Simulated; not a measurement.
# BrF2HOTi: a spread of methods and bases

Aim: run BrF2HOTi under a spread of inputs, and see what each costs and gives.

Computed with an electronic-structure code, Gaussian basis. Level: the settings change from run to run.

## Step 1: The relaxed structure

The structure was relaxed beforehand with PBE0-D4 in a triple-zeta def2 set.

SMILES `[OH][Ti]([F])([F])[Br]`, 6 atoms, charge 0, spin multiplicity 1.

Atoms are counted from 1 here; the program's logs count them from 0.

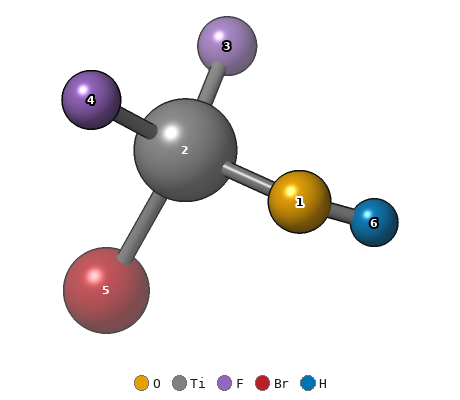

The structure; oxygen amber, titanium grey, fluorine purple, bromine red, hydrogen blue; atoms are numbered from 1 in the order of the file.

## Step 2: PBE0-DH/6-31G

Options: finite nuclei.

in.yaml

```yaml
crystal:
  periodic: [false, false, false]
  atoms:
    - {symbol: O, position_ang: [-0.274853, -0.033230, 1.341133]}
    - {symbol: Ti, position_ang: [0.197462, -0.170824, -0.345387]}
    - {symbol: F, position_ang: [-1.109407, -0.878808, -1.258513]}
    - {symbol: F, position_ang: [1.622733, -1.170701, -0.453711]}
    - {symbol: Br, position_ang: [0.631199, 1.969144, -1.211131]}
    - {symbol: H, position_ang: [-1.024935, 0.220320, 1.881410]}
basis:
  gaussian: {orbitals: 6-31G, nuclear_model: gaussian}
hamiltonian: {xc: {name: PBE0-DH}}
```

Launch:

```console
dft run in.yaml --threads 4 --pin off --events-out ev --progress --plain --max-ram 10444MiB
```

Log:

```text
Functional definition: PBE0-DH
  name "PBE0-DH"
  cite "Brémond & Adamo, J. Chem. Phys. 135, 024106 (2011) doi:10.1063/1.3604569"
  cite "Perdew, Burke & Ernzerhof, Phys. Rev. Lett. 77, 3865 (1996) doi:10.1103/PhysRevLett.77.3865"
  parameter a = 1/2
  parameter c = 1/8
  exchange = (1 - a)*pbe_x + a*exact_x
  correlation = (1 - c)*pbe_c + c*(mp2_os + mp2_ss)
920 factors; integrals over basis functions are off by at most 5.5e-4 eV
mean field evaluation 1: about -100610.6971 eV, gradient 7.2e1 eV
mean field evaluation 2: about -100610.7480 eV, gradient 7.2e1 eV
mean field evaluation 4: about -100619.4102 eV, gradient 4.0e1 eV
mean field evaluation 8: about -100621.8271 eV, gradient 8.1e-1 eV
mean field evaluation 16: about -100621.8334 eV, gradient 5.1e-4 eV
mean field evaluation 32: about -100512.4910 eV, gradient 1.2e2 eV
mean field -100621.83344662 eV, -3697.7841752348 hartree, gradient 8.2e-6 eV, S^2 0.000000; 0 other end points of the search recorded, 0 dependent functions left out
17 core orbitals not correlated: weight in the atoms' cores, before any rotation towards them, 1.000 or more for the frozen orbitals, at most 0.000 for the correlated occupied ones
reference -100621.83348569 eV, -3697.7841766709 hartree; 25, 25 occupied and 45, 45 virtual orbitals, 920 factors
second order -29.59605490 eV of doubles, -0.00000000 eV of singles
Total energy: -100625.53299256 eV, -3697.9201310405 hartree
```

Wall time 1.6 s (4 threads of Intel Xeon Platinum 8488C, shared host); peak memory 0.3 GiB.

## Step 3: PBEsol/def2-mTZVPP

Edit in.yaml of step 2 so:

```diff
@@ -10,3 +10,3 @@
 basis:
-  gaussian: {orbitals: 6-31G, nuclear_model: gaussian}
-hamiltonian: {xc: {name: PBE0-DH}}
+  gaussian: {orbitals: def2-mTZVPP}
+hamiltonian: {xc: {name: PBEsol}}
```

Same command.

Log:

```text
Functional definition: PBEsol
  name "PBEsol"
  cite "Perdew et al., Phys. Rev. Lett. 100, 136406 (2008) doi:10.1103/PhysRevLett.100.136406"
  cite "Perdew, Burke & Ernzerhof, Phys. Rev. Lett. 77, 3865 (1996) doi:10.1103/PhysRevLett.77.3865"
  parent pbesol
  exchange = pbesol_x
  correlation = pbesol_c
1221 factors; their error is unknown
mean field evaluation 1: about -100543.0470 eV, gradient 7.9e1 eV
mean field evaluation 2: about -100311.7742 eV, gradient 3.8e2 eV
mean field evaluation 4: about -100544.1326 eV, gradient 6.7e1 eV
mean field evaluation 8: about -100552.3926 eV, gradient 5.3e-1 eV
mean field evaluation 16: about -100552.3682 eV, gradient 1.2e-3 eV
mean field -100552.36821370 eV, -3695.2313750102 hartree, gradient 6.1e-5 eV, S^2 0.000000; 0 other end points of the search recorded, 0 dependent functions left out
reference -100552.36824497 eV, -3695.2313761594 hartree; 42, 42 occupied and 104, 104 virtual orbitals, 1221 factors
Total energy: -100552.36824497 eV, -3695.2313761594 hartree
```

Wall time 0.95 s (4 threads of Intel Xeon Platinum 8488C, shared host).

## Step 4: wB97M-V/def2-TZVP

Options: unrestricted orbitals.

Edit in.yaml of step 3 so:

```diff
@@ -10,3 +10,5 @@
 basis:
-  gaussian: {orbitals: def2-mTZVPP}
-hamiltonian: {xc: {name: PBEsol}}
+  gaussian: {orbitals: def2-TZVP}
+magnetization: {spin_polarized: true, initial_magnetization: 0}
+hamiltonian: {xc: {name: wB97M-V}}
+output: {forces: true}
```

Launched as before.

Log:

```text
Functional definition: wB97M-V
  name "wB97M-V"
  cite "Mardirossian & Head-Gordon, J. Chem. Phys. 144, 214110 (2016) doi:10.1063/1.4952647"
  cite "Becke, J. Chem. Phys. 107, 8554 (1997) doi:10.1063/1.475007"
  cite "Vydrov & Van Voorhis, J. Chem. Phys. 133, 244103 (2010) doi:10.1063/1.3521275"
  # Of w^i u^j: cxij and so on, Table III.
  parameter omega = 0.3/bohr
  parameter cx = 0.15
  parameter cx01 = 1.007
  parameter cx10 = 0.259
  parameter css00 = 0.443
  parameter css04 = -1.437
  parameter css10 = -4.535
  parameter css20 = -3.390
  parameter css43 = 4.278
  parameter cos00 = 1.000
  parameter cos10 = 1.358
  parameter cos20 = 2.924
  parameter cos21 = -8.812
  parameter cos60 = -1.390
  parameter cos61 = 9.142
  parameter b = 6.0
  parameter c = 0.01
  gx(w, u) = 1 - cx + cx01*u + cx10*w
  gss(w, u) = css00 + css04*u^4 + css10*w + css20*w^2 + css43*w^4*u^3
  gos(w, u) = cos00 + cos10*w + (cos20 + cos21*u)*w^2 + (cos60 + cos61*u)*w^6
  exchange = spin_sum(e_x_unif_sr(omega)*gx(b97_w, b97_u_x)) + cx*exact_x_sr(omega) + exact_x_lr(omega)
  correlation = spin_sum(e_c_pw_mod_same_spin*gss(b97_w, b97_u_same))
      + integral(e_c_pw_mod_opposite_spin*gos(b97_w_opposite, b97_u_opposite)) + vv10(b, c)
1366 factors; their error is unknown
242 factors; integrals over basis functions are off by at most 3.6e-5 eV
mean field evaluation 1: about -100651.1506 eV, gradient 5.5e1 eV
mean field evaluation 2: about -100576.3768 eV, gradient 1.9e2 eV
mean field evaluation 4: about -100661.4186 eV, gradient 6.9e0 eV
mean field evaluation 8: about -100661.5903 eV, gradient 1.4e-1 eV
mean field evaluation 16: about -100661.9292 eV, gradient 7.5e-4 eV
mean field -100661.92921077 eV, -3699.2576673895 hartree, gradient 8.8e-5 eV, S^2 0.000000; 0 other end points of the search recorded, 0 dependent functions left out
the calculation of the forces begins
reference -100661.92926893 eV, -3699.2576695271 hartree; 42, 42 occupied and 150, 150 virtual orbitals, 1366 factors
Total energy: -100661.92926893 eV, -3699.2576695271 hartree
Atom 0 at    -0.274853    -0.033230     1.341133 Å, force     0.027337    -0.016156    -0.008352 eV/Å
Atom 1 at     0.197462    -0.170824    -0.345387 Å, force     0.016494     0.074638     0.003861 eV/Å
Atom 2 at    -1.109407    -0.878808    -1.258513 Å, force    -0.049793    -0.033435    -0.038352 eV/Å
Atom 3 at     1.622733    -1.170701    -0.453711 Å, force     0.051447    -0.045867    -0.002977 eV/Å
Atom 4 at     0.631199     1.969144    -1.211131 Å, force     0.000072     0.005679    -0.005634 eV/Å
Atom 5 at    -1.024935     0.220320     1.881410 Å, force    -0.045557     0.015141     0.051453 eV/Å
Dipole moment:    -0.335891     0.074177     0.410440 e Å
```

Wall time 12 s (4 threads of Intel Xeon Platinum 8488C, shared host); peak memory 1.2 GiB.

Largest force 0.077 eV/Å, dipole 2.57 D, ⟨S²⟩ 0.000.

## Step 5: r2SCANh/x2c-TZVPPall

Set apart from the defaults: the search for lower states set to off.

Edit in.yaml of step 4 so:

```diff
@@ -10,5 +10,5 @@
 basis:
-  gaussian: {orbitals: def2-TZVP}
-magnetization: {spin_polarized: true, initial_magnetization: 0}
-hamiltonian: {xc: {name: wB97M-V}}
+  gaussian: {orbitals: x2c-TZVPPall}
+hamiltonian: {xc: {name: r2SCANh}}
+scf: {lower_state_search: off}
 output: {forces: true}
```

The command is unchanged.

Log:

```text
Functional definition: r2SCANh
  name "r2SCANh"
  cite "Bursch, Neugebauer, Ehlert & Grimme, J. Chem. Phys. 156, 134105 (2022) doi:10.1063/5.0086040"
  cite "Furness, Kaplan, Ning, Perdew & Sun, J. Phys. Chem. Lett. 11, 8208 (2020) doi:10.1021/acs.jpclett.0c02405"
  cite "Furness, Kaplan, Ning, Perdew & Sun, J. Phys. Chem. Lett. 11, 9248 (2020) doi:10.1021/acs.jpclett.0c03077"
  parent r2scan
  parameter a = 0.1
  parameter k0 = 0.174
  parameter k1 = 0.065
  parameter a1 = 4.9479
  exchange = (1 - a)*r2scan_x(k0 = k0, k1 = k1, a1 = a1) + a*exact_x
  correlation = r2scan_c
these checks for a lower state are left out or cut short: stability, starts, cluster_reference, orbital_swaps, neighbouring_geometries, increment
1356 factors; their error is unknown
mean field evaluation 1: about -101654.1253 eV, gradient 7.8e1 eV
mean field evaluation 2: about -101466.2936 eV, gradient 3.7e2 eV
mean field evaluation 4: about -101660.9929 eV, gradient 3.4e1 eV
mean field evaluation 8: about -101663.2401 eV, gradient 2.4e-1 eV
mean field evaluation 16: about -101663.3662 eV, gradient 1.1e-3 eV
mean field -101663.36623129 eV, -3736.0597990951 hartree, gradient 7.3e-6 eV, S^2 0.000000; 0 other end points of the search recorded, 0 dependent functions left out
the calculation of the forces begins
reference -101663.36624575 eV, -3736.0597996266 hartree; 42, 42 occupied and 177, 177 virtual orbitals, 1356 factors
Total energy: -101663.36624575 eV, -3736.0597996266 hartree
Relativity: scalar
Atom 0 at    -0.274853    -0.033230     1.341133 Å, force    -0.096531     0.010738     0.207626 eV/Å
Atom 1 at     0.197462    -0.170824    -0.345387 Å, force     0.007575     0.108056    -0.103241 eV/Å
Atom 2 at    -1.109407    -0.878808    -1.258513 Å, force    -0.035281    -0.030249    -0.028590 eV/Å
Atom 3 at     1.622733    -1.170701    -0.453711 Å, force     0.043386    -0.041675     0.006277 eV/Å
Atom 4 at     0.631199     1.969144    -1.211131 Å, force    -0.001492    -0.021148     0.000483 eV/Å
Atom 5 at    -1.024935     0.220320     1.881410 Å, force     0.082344    -0.025722    -0.082554 eV/Å
Dipole moment:    -0.319175     0.086060     0.396367 e Å
Checks for a lower state left out: stability, starts, cluster_reference, orbital_swaps, neighbouring_geometries, increment
```

It took 3.8 s on 4 threads of Intel Xeon Platinum 8488C, shared host; peak memory 0.7 GiB.

Largest force 0.229 eV/Å, dipole 2.48 D.

## Step 6: B97/aug-pcseg-2

Options: charge -1, multiplicity 2, restricted open-shell orbitals, relativity set to scalar.

Edit in.yaml of step 5 so:

```diff
@@ -10,5 +10,6 @@
 basis:
-  gaussian: {orbitals: x2c-TZVPPall}
-hamiltonian: {xc: {name: r2SCANh}}
-scf: {lower_state_search: off}
+  gaussian: {orbitals: aug-pcseg-2}
+total_charge: -1
+magnetization: {spin_polarized: false, initial_magnetization: 1}
+hamiltonian: {xc: {name: B97}, pseudopotentials: {relativity: scalar}}
 output: {forces: true}
```

Same command.

Log:

```text
Functional definition: B97
  name "B97"
  cite "Becke, J. Chem. Phys. 107, 8554 (1997) doi:10.1063/1.475007"
  parameter cx = 0.1943
  parameter cx0 = 0.8094
  parameter cx1 = 0.5073
  parameter cx2 = 0.7481
  parameter css0 = 0.1737
  parameter css1 = 2.3487
  parameter css2 = -2.4868
  parameter cos0 = 0.9454
  parameter cos1 = 0.7471
  parameter cos2 = -4.5961
  exchange = spin_sum(e_x_unif_s*poly(b97_u_x, cx0, cx1, cx2)) + cx*exact_x
  correlation = spin_sum(e_c_pw_same_spin*poly(b97_u_same, css0, css1, css2))
      + integral(e_c_pw_opposite_spin*poly(b97_u_opposite, cos0, cos1, cos2))
1638 factors; their error is unknown
mean field evaluation 1: about -101442.9254 eV, gradient 4.4e1 eV
mean field evaluation 2: about -101426.3072 eV, gradient 9.7e1 eV
mean field evaluation 4: about -101442.2149 eV, gradient 3.6e1 eV
mean field evaluation 8: about -101445.9362 eV, gradient 4.9e0 eV
mean field evaluation 16: about -101442.9284 eV, gradient 4.4e1 eV
mean field evaluation 32: about -101446.5310 eV, gradient 6.6e-5 eV
mean field evaluation 64: about -101446.3685 eV, gradient 7.1e0 eV
mean field evaluation 96: about -101445.2601 eV, gradient 3.5e0 eV
mean field -101446.53095302 eV, -3728.0912495950 hartree, gradient 2.0e-6 eV, S^2 0.750000; 12 other end points of the search recorded, 0 dependent functions left out
the calculation of the forces begins
reference -101446.53101072 eV, -3728.0912517154 hartree; 43, 42 occupied and 258, 259 virtual orbitals, 1638 factors
Total energy: -101446.53101072 eV, -3728.0912517154 hartree
Relativity: scalar
Atom 0 at    -0.274853    -0.033230     1.341133 Å, force    -0.896427     0.027362     2.939480 eV/Å
Atom 1 at     0.197462    -0.170824    -0.345387 Å, force     1.058166     1.157472     0.159797 eV/Å
Atom 2 at    -1.109407    -0.878808    -1.258513 Å, force    -2.697772    -1.580337    -1.851671 eV/Å
Atom 3 at     1.622733    -1.170701    -0.453711 Å, force     2.345779    -1.696035    -0.493859 eV/Å
Atom 4 at     0.631199     1.969144    -1.211131 Å, force     0.382067     1.875065    -0.790677 eV/Å
Atom 5 at    -1.024935     0.220320     1.881410 Å, force    -0.191812     0.216472     0.036929 eV/Å
Dipole moment:    -0.052394     0.226372     0.028254 e Å
```

Wall time 1.8 min (4 threads of Intel Xeon Platinum 8488C, shared host); peak memory 2.4 GiB.

Largest force 3.634 eV/Å.

(Continued in part 2 of 2.)
